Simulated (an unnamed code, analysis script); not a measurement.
# Easy axis and orbital moments of TlCrO2, part 2 of 3

Aim: the energy of TlCrO2 against the direction of its moments, and how it hangs on mesh and method.

unnamed code; PBE with U = 3.5 eV on Cr d (ortho-atomic projectors), PAW set soft_1.

So far. Step 2 (Starting state): The run ends ferromagnetic on the main sites, with smaller opposed moments on others, with a net moment of 3 μB a cell. With one Cr atom carrying the moment, parallel order of its images is forced by the cell, not found.

## 3. Moments along [001], mesh 4×4×2

Level of this step: unnamed-code DFT on spinors with self-consistent spin-orbit coupling, moments typed along an axis; PBE+U, PAW set soft_1; PAW set soft_1 (unnamed code).

Spin–orbit coupling ties the moments to the lattice. One self-consistent run is made for each direction, alike in all else, and the energies are subtracted.

input.yaml reads:

```yaml
crystal:
  lattice:
    - [3.610625, 0.0, 0.0]
    - [-1.805312, 3.126893, 0.0]
    - [0.0, 0.0, 6.983358]
  atoms:
    - { symbol: Cr, position: [0.0, 0.0, 0.5], spin: 3.34, spin_axis: [0.0, 0.0, 1.0] }
    - { symbol: Tl, position: [0.0, 0.0, 0.0] }
    - { symbol: O, position: [0.66666667, 0.33333333, 0.68330262] }
    - { symbol: O, position: [0.33333333, 0.66666667, 0.31669738] }
kpoints:
  mp_grid: { grid: [4, 4, 2] }
hamiltonian:
  xc: pbe
  hubbard:
    projectors: ortho-atomic
    sites: [{ species: Cr, l: d, u_eff: 3.5 }]
  pseudopotentials: { kind: paw_fr, paw: { folder: soft_1 } }
scf:
  occupations: { method: fermi_dirac, width: 0.05 }
  max_iter: 120
  convergence: { dr2_threshold: 1.0e-08 }
basis:
  ecutwfc: 420.0
magnetization:
  noncollinear: true
  spin_orbit: true
output:
  hubbard: { sites: [{ species: Cr, l: d }] }
  write_density: true
  write_potential: true
  elf: true
  volumetric_format: npy
```

Started as:

```console
dft run input.yaml --threads 1 --pin off --max-ram 2048MiB --backend cpu --events-out ev --progress --plain --runs-dir out
```

Numbers of over 12 decimals in the logs are rounded to 6 here.

The program printed:

```text
[...]
Crystal: 4 atoms, lattice volume = 78.842 Å³
Basis set: ecut = 420 eV, 1535 PW (Γ)
Bands: 48, of which v1, the nominal top of the filled ones, is band 39 counted from 1 (38 counted from 0)
Symmetry: 6 space group operations + 6 with time reversal
[...]
k-points: 8 of 32
Projection manifold: j_resolved (fully-relativistic pseudo-atomic orbitals)
[...]
Starting moments: Σ|m| = 3.34 μB on 1 of 4 sites
[...]
SCF iter   1: F=—  HF=-15991.141909 eV  |F-HF|=—  |Δ(HF+E_count)|=         —  Δρ=9.82e-2  dr2=1.24e1  dr2_m=4.53e-1  ethr=3.10e-3  |M|=3.01e0 ∫|m|=4.43e0 μB  |m|>n=0.0e0 m-floor=0.0e0 τ_xc=1.3e-15 mc-row=0.0e0  β_m=1.00  ⟨swp⟩=6.2  Hψ=1639  notcnv=0
[...]
spin=Noncollinear: Kerker preconditioning applied to the charge; magnetization (m_x, m_y, m_z) channels mix plain (no charge-response kernel on spin).
SCF iter   2: F=—  HF=-15990.552274 eV  |F-HF|=—  |Δ(HF+E_count)|=   5.90e-1  Δρ=4.06e-2  dr2=3.77e0  dr2_m=3.14e-2  ethr=3.10e-3  |M|=2.99e0 ∫|m|=4.38e0 μB  |m|>n=0.0e0 m-floor=0.0e0 τ_xc=1.5e-3 mc-row=0.0e0  β_m=0.30  ⟨swp⟩=2.8  Hψ=769  notcnv=0  defer=14
[...]
spin=Noncollinear: Resta preconditioning applied to the charge; magnetization (m_x, m_y, m_z) channels mix plain (no charge-response kernel on spin).
SCF iter   3: F=—  HF=-15990.401499 eV  |F-HF|=—  |Δ(HF+E_count)|=   1.51e-1  Δρ=2.30e-2  dr2=8.50e-1  dr2_m=6.28e-2  ethr=3.10e-3  |M|=3.00e0 ∫|m|=4.72e0 μB  |m|>n=0.0e0 m-floor=0.0e0 τ_xc=2.7e-3 mc-row=0.0e0  β_m=1.00  ⟨swp⟩=2.8  Hψ=570  notcnv=0  defer=15
[...]
SCF iter   9: F=—  HF=-15990.440207 eV  |F-HF|=—  |Δ(HF+E_count)|=   5.82e-3  Δρ=5.93e-4  dr2=2.99e-4  dr2_m=6.10e-5  ethr=5.08e-7  |M|=3.00e0 ∫|m|=4.75e0 μB  |m|>n=0.0e0 m-floor=0.0e0 τ_xc=6.1e-3 mc-row=0.0e0  β_m=0.30  ⟨swp⟩=2.0  Hψ=628  notcnv=0  defer=17
[...]
spin-set hold released at iteration 9 (site moments contracting): the magnetisation degrees of freedom join the quasi-Newton model from the next iteration; the mixer history was flushed
SCF iter  10: F=—  HF=-15990.443212 eV  |F-HF|=—  |Δ(HF+E_count)|=   3.01e-3  Δρ=7.11e-4  dr2=3.90e-4  dr2_m=9.29e-5  ethr=5.08e-7  |M|=3.00e0 ∫|m|=4.75e0 μB  |m|>n=0.0e0 m-floor=0.0e0 τ_xc=6.4e-3 mc-row=0.0e0  β_m=0.65  ⟨swp⟩=2.1  Hψ=663  notcnv=0  defer=16
[...]
SCF iter  18: F=-15990.446631 eV  HF=-15990.446631 eV  |F-HF|=7.62e-9  |Δ(HF+E_count)|=  6.37e-10  Δρ=3.34e-6  dr2=9.90e-9  dr2_m=1.81e-9  ethr=2.56e-11  |M|=3.00e0 ∫|m|=4.73e0 μB  |m|>n=0.0e0 m-floor=0.0e0 τ_xc=1.0e-2 mc-row=0.0e0  ⟨swp⟩=6.6  Hψ=1171  notcnv=0
SCF 1 converged in 18 iterations: F = -15990.446631 eV  dr2 = 9.90e-9
[...]
SCF converged after 18 iterations
Magnetization: |M| = 2.9973 μB,  M = (+0.0000, -0.0000, +2.9973) μB
Absolute magnetization: 4.7252 μB (∫|m|, with the PAW one-centre terms)
  site 0: m = (+0.0000, -0.0000, +3.3519) μB, |m| = 3.3519 μB  (R = 1.01 Å)
  site 1: m = (-0.0000, +0.0000, -0.0107) μB, |m| = 0.0107 μB  (R = 1.25 Å)
  site 2: m = (-0.0000, +0.0000, -0.4080) μB, |m| = 0.4080 μB  (R = 1.01 Å)
  site 3: m = (-0.0000, +0.0000, -0.4080) μB, |m| = 0.4080 μB  (R = 1.01 Å)
Free energy (F): -15990.446631 eV
[...]
Internal energy: -15990.443098 eV  (E = F + TS)
E sigma→0 (E₀):  -15990.444864 eV
Entropy (-TS):   -0.003534 eV (-0.883 meV/atom)
Fermi energy:    5.845012 eV
[...]
--- Hubbard shell moments (per corrected site; Tr N, ν in electrons; μ in μ_B) ---
  shell 0: Tr N=4.2920  μ_S=(-0.0000, +0.0000, +3.7144)  μ_L=(+0.0000, +0.0000, -0.0437)  μ=(-0.0000, +0.0000, +3.6707)  ν=0.0277 along (-0.000, +0.000, +1.000)
--- Band table (eV; the first three rows and the last of 8) ---
  k-point 0: bands = [... 35 lower, 4.6519, 4.6702, 5.2488, 5.2786, 7.0559, 7.0717, 8.9235, 8.9647, ... 5 higher]
  k-point 1: bands = [... 35 lower, 5.2646, 5.3047, 5.3144, 5.9037, 7.0405, 7.0501, 7.2859, 7.5736, ... 5 higher]
  k-point 2: bands = [... 35 lower, 4.7892, 5.1015, 5.1141, 5.3994, 6.3767, 7.0033, 9.0843, 9.4877, ... 5 higher]
  k-point 7: bands = [... 35 lower, 4.4679, 4.6638, 4.7360, 4.9865, 6.7104, 6.8183, 7.9787, 8.0994, ... 5 higher]
Occupation matrices written to <dir>
--- Occupation matrices: 1 shell (run DFT+U table (ortho-atomic); ε = 4.02e-3) ---
  Cr0 d_3D: site group D3d (-3m)
  Cr0 d_3D spinor Tr n = 4.2920  λ = 0.028 0.028 0.028 0.102 0.102 0.517 0.523 0.988 0.988 0.988  [3× z2 0.33 (T2g 1.00) E1/2g(0.67) | 2× xz 0.29 (Eg 0.99) E1/2g(0.50) | xz 0.30 (Eg 1.00) E1/2g(1.00) | xz 0.32 (Eg 1.00) E3/2g(1.00) | 3× z2 0.33 (T2g 1.00) E1/2g(0.67)]
  Tr n, λ and their labels are of the run-group-symmetrised matrices; stabiliser: 12 of 24 elements of G0×{1,Θ} (closed), max defect 2.1e-15 at τ = 8.5e-4
```

Elapsed: 26 s, on 1 thread of Arm Neoverse V1, shared host; peak memory 0.55 GiB.

It ends ferromagnetic, with 3.35 μB on the largest site. The orbital moment of Cr no. 1 has a size of 0.044 μB.

Orbital moment of the d or f shell by atom:

| atom | x (μB) | y (μB) | z (μB) | size |
| --- | --- | --- | --- | --- |
| Cr1 | 0.0000 | 0.0000 | -0.0437 | 0.0437 |

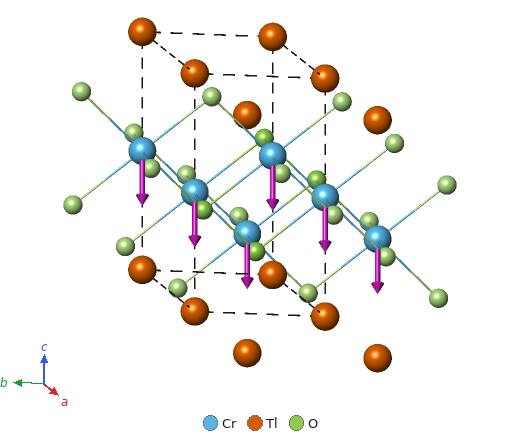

Orbital moment of the d or f shell as arrows, the longest 0.0437 μB. 2×1×1 cells are drawn. Some periodic images of atoms are drawn too.

## 4. Moments along [100], mesh 4×4×2

Changes to input.yaml since step 3:

```diff
@@ -6,3 +6,3 @@
   atoms:
-    - { symbol: Cr, position: [0.0, 0.0, 0.5], spin: 3.34, spin_axis: [0.0, 0.0, 1.0] }
+    - { symbol: Cr, position: [0.0, 0.0, 0.5], spin: 3.34, spin_axis: [1.0, 0.0, 0.0] }
     - { symbol: Tl, position: [0.0, 0.0, 0.0] }
@@ -29,5 +29 @@
   hubbard: { sites: [{ species: Cr, l: d }] }
-  write_density: true
-  write_potential: true
-  elf: true
-  volumetric_format: npy
```

The program printed:

```text
[...]
Crystal: 4 atoms, lattice volume = 78.842 Å³
Basis set: ecut = 420 eV, 1535 PW (Γ)
Bands: 48, of which v1, the nominal top of the filled ones, is band 39 counted from 1 (38 counted from 0)
Symmetry: 4 space group operations
[...]
k-points: 14 of 32
Projection manifold: j_resolved (fully-relativistic pseudo-atomic orbitals)
[...]
k-point 2: bands = [... 35 lower, 4.7890, 5.1065, 5.1100, 5.3992, 6.3778, 7.0026, 9.0709, 9.5444, ... 5 higher]
  k-point 13: bands = [... 35 lower, 4.4721, 4.6616, 4.7362, 4.9865, 6.7117, 6.8169, 7.9804, 8.0977, ... 5 higher]
Occupation matrices written to <dir>
--- Occupation matrices: 1 shell (run DFT+U table (ortho-atomic); ε = 4.03e-3) ---
  Cr0 d_3D: site group D3d (-3m)
[...]
[key lines of the parts left out:]
SCF converged after 18 iterations
Magnetization: |M| = 2.9975 μB,  M = (+2.9975, -0.0000, +0.0000) μB
Free energy (F): -15990.446553 eV
Fermi energy:    5.847992 eV
```

Wall time 39 s (1 thread); peak memory 0.58 GiB.

It ends ferromagnetic, with 3.35 μB on the largest site. The orbital moment of Cr no. 1 has a size of 0.041 μB.

For the largest orbital moment of the d or f shell, step 3 gave 0.0437 μB; this run, with direction [100], gives 0.0412 μB (-6 %).

## 5. Moments along [120], mesh 4×4×2

Changes to input.yaml since step 4:

```diff
@@ -6,3 +6,3 @@
   atoms:
-    - { symbol: Cr, position: [0.0, 0.0, 0.5], spin: 3.34, spin_axis: [1.0, 0.0, 0.0] }
+    - { symbol: Cr, position: [0.0, 0.0, 0.5], spin: 3.34, spin_axis: [0.0, 1.0, 0.0] }
     - { symbol: Tl, position: [0.0, 0.0, 0.0] }
```

The program printed:

```text
[...]
Crystal: 4 atoms, lattice volume = 78.842 Å³
Basis set: ecut = 420 eV, 1535 PW (Γ)
Bands: 48, of which v1, the nominal top of the filled ones, is band 39 counted from 1 (38 counted from 0)
Symmetry: 2 space group operations + 2 with time reversal
[...]
k-points: 14 of 32 (time reversal used)
Projection manifold: j_resolved (fully-relativistic pseudo-atomic orbitals)
[...]
k-point 2: bands = [... 35 lower, 4.7889, 5.0950, 5.1210, 5.3986, 6.3760, 7.0040, 9.0840, 9.4906, ... 5 higher]
  k-point 13: bands = [... 35 lower, 4.4709, 4.6618, 4.7363, 4.9870, 6.7098, 6.8188, 7.9624, 8.1173, ... 5 higher]
Occupation matrices written to <dir>
--- Occupation matrices: 1 shell (run DFT+U table (ortho-atomic); ε = 8.06e-4) ---
  Cr0 d_3D: site group D3d (-3m)
[...]
[key lines of the parts left out:]
SCF converged after 21 iterations
Magnetization: |M| = 2.9975 μB,  M = (+0.0000, +2.9975, +0.0000) μB
Free energy (F): -15990.446553 eV
Fermi energy:    5.848002 eV
```

It took 48 s on 1 thread; peak memory 0.59 GiB.

It ends ferromagnetic, with 3.35 μB on the largest site. The orbital moment of Cr no. 1 has a size of 0.041 μB.

Between step 3 and this run (direction [120]) the value for the largest orbital moment of the d or f shell moves from 0.0437 μB to 0.0412 μB (-6 %).

## 6. Moments along [001], mesh 6×6×3

The anisotropy is a small difference of large sums over k, so the mesh is changed to 6×6×3.

Changes to input.yaml since step 5:

```diff
@@ -6,3 +6,3 @@
   atoms:
-    - { symbol: Cr, position: [0.0, 0.0, 0.5], spin: 3.34, spin_axis: [0.0, 1.0, 0.0] }
+    - { symbol: Cr, position: [0.0, 0.0, 0.5], spin: 3.34, spin_axis: [0.0, 0.0, 1.0] }
     - { symbol: Tl, position: [0.0, 0.0, 0.0] }
@@ -11,3 +11,3 @@
 kpoints:
-  mp_grid: { grid: [4, 4, 2] }
+  mp_grid: { grid: [6, 6, 3] }
 hamiltonian:
```

The program printed:

```text
[...]
Crystal: 4 atoms, lattice volume = 78.842 Å³
Basis set: ecut = 420 eV, 1535 PW (Γ)
Bands: 48, of which v1, the nominal top of the filled ones, is band 39 counted from 1 (38 counted from 0)
Symmetry: 6 space group operations + 6 with time reversal
[...]
k-points: 17 of 108 (time reversal used)
Projection manifold: j_resolved (fully-relativistic pseudo-atomic orbitals)
[...]
k-point 2: bands = [... 35 lower, 4.7489, 5.0021, 5.2226, 5.4970, 6.5023, 7.0204, 9.0015, 9.4907, ... 5 higher]
  k-point 16: bands = [... 35 lower, 4.5124, 4.5424, 4.8333, 5.2303, 6.5479, 6.6113, 7.8066, 8.0075, ... 5 higher]
Occupation matrices written to <dir>
--- Occupation matrices: 1 shell (run DFT+U table (ortho-atomic); ε = 7.65e-4) ---
  Cr0 d_3D: site group D3d (-3m)
[...]
[key lines of the parts left out:]
SCF converged after 19 iterations
Magnetization: |M| = 2.9977 μB,  M = (+0.0000, -0.0000, +2.9977) μB
Free energy (F): -15990.449104 eV
Fermi energy:    5.868789 eV
```

Elapsed: 53 s, on 1 thread; peak memory 0.61 GiB.

It ends ferromagnetic, with 3.34 μB on the largest site. The orbital moment of Cr no. 1 has a size of 0.044 μB.

(Continued in part 3 of 3.)

[Logs and program files are shortened in this print: banners, set-up blocks, solver, clock and traceback lines can be left out without a mark of their own.]

[Logs are printed without paths, hosts, clocks, repeated set-up lines and the standing remarks that a program may print on its own settings, such as how far it seeks lower states.]

[Hosts, paths, dates, database ids (printed as entryN), source tags and the programs' standing remarks are cut or masked in the printed files.]
